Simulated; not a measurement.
# YCoC: magnetic order against temperature

YCoC in the tetragonal space group P4/mmm, with a = 3.568 Å and c = 3.619 Å. Classical Heisenberg spins (768 of them), simulated by Monte Carlo with exchange couplings computed with PBE.

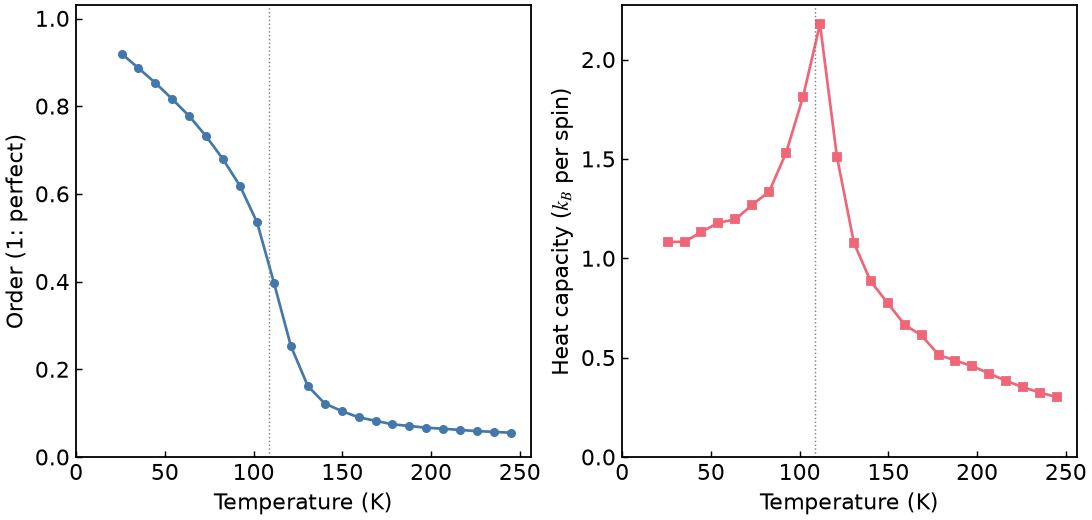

The heat capacity peaks near 109 K, where the antiferromagnetic order breaks down; the grid of temperatures makes this uncertain by some 10 K. Mean-field theory with the same couplings puts the transition at 210 K, about 90 % higher, because it leaves out the fluctuations of neighbouring spins. Couplings and temperature belong to the order that was computed; the real material may order differently. Above the peak a little order remains because the simulated piece of crystal is finite, and the scatter of the points is statistical. Towards low temperature the heat capacity tends to one k_B per spin, not to zero: the spins are classical vectors.

Whether YCoC takes this structure at room conditions isn't tested here.

Run time: 29 min on 2 threads of Arm Neoverse V2, shared host (SCF, exchange couplings and bands, from a saved state, PBE, spin-polarised, YCoC, 6 atoms, k-mesh 5×10×10, cutoff 420 eV). The earlier runs whose files it reads are not counted.
